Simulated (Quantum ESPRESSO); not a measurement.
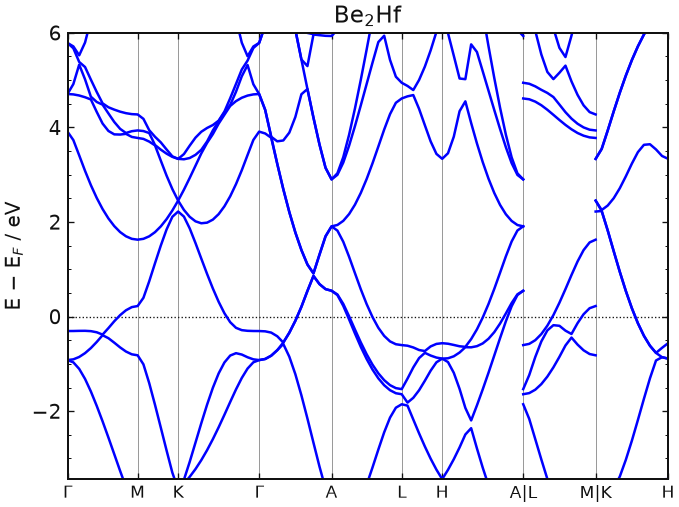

Band structure. Energies are counted from the Fermi level.

What lattice type does the k path imply?

A hexagonal (primitive) lattice: the path Γ–M–K–Γ–A–L–H–A|L–M|K–H runs through the special points of its Brillouin zone.

Structure: AlB2-type Be$_{2}$Hf, space group P6/mmm (No. 191), 3 atoms in the cell; a = 3.780 Å, c = 3.170 Å (hexagonal axes).

Quantum ESPRESSO 7.5; PBE, JTH 2.0 PBE, no spin polarisation, no spin-orbit coupling, 6×6×6 k mesh, 490 eV cutoff, Fermi-Dirac smearing of 0.05 eV.

Metal, semiconductor or insulator?

A metal: 3 bands cross the Fermi level along this path.

On which lines of the path do bands cross the Fermi level?

Bands cross the Fermi level on Γ–M, K–Γ, Γ–A, A–L, H–A, L–M and K–H, and not on M–K and L–H.

Which levels at Γ lie nearest to the Fermi level?

At Γ the nearest levels lie 0.31 eV below and 3.91 eV above the Fermi level.

The k mesh is coarse. Spin-orbit coupling is left out, which matters for Hf. The cell comes from a database of computed structures, and whether it is the stable form of this composition wasn't checked. Bands are joined in order of energy, so crossings between the computed points show as kinks or gaps.

Cost: the Quantum ESPRESSO run behind this (3 atoms in its input) took 92 s on one thread of Arm Neoverse V2. The host was shared with other jobs.
